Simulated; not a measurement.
# Which axis? Three views of Mo₂C

Mo₂C in the orthorhombic space group Pbcn; a = 4.708 Å, b = 6.007 Å and c = 5.176 Å. The picture shows the structure after relaxing cell and atoms with PBEsol.

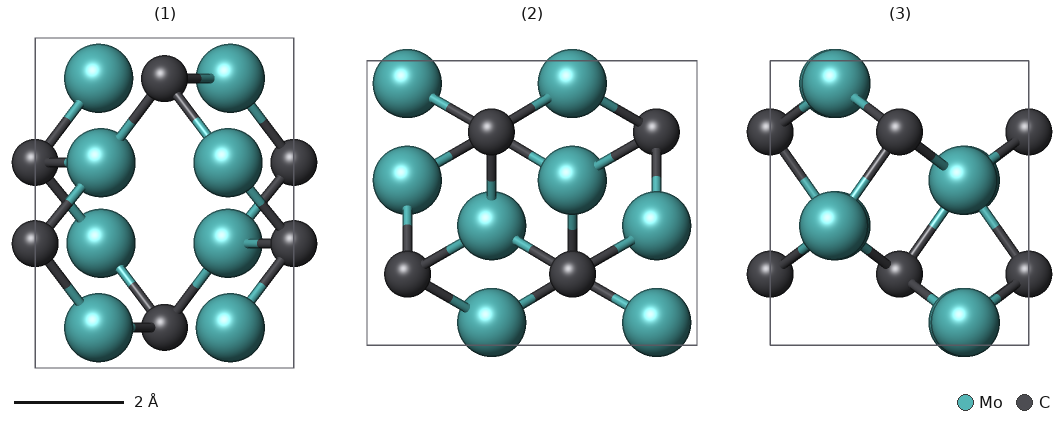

## Questions

1. Panel (1) looks down which axis?
2. Panel (2) looks down which axis?
3. Panel (3) looks down which axis?

## Answers

1. Down c: its outline is spanned by a and b (4.71 by 6.01 Å), which the scale bar confirms.
2. Down a: its outline is spanned by b and c (6.01 by 5.18 Å), which the scale bar confirms.
3. Down b: its outline is spanned by a and c (4.71 by 5.18 Å), which the scale bar confirms.

Run time: 100 s on 4 threads of Arm Neoverse V1, shared host (cell relaxation, PBEsol, Mo2C, 12 atoms, k-mesh 8×7×8, cutoff 420 eV).
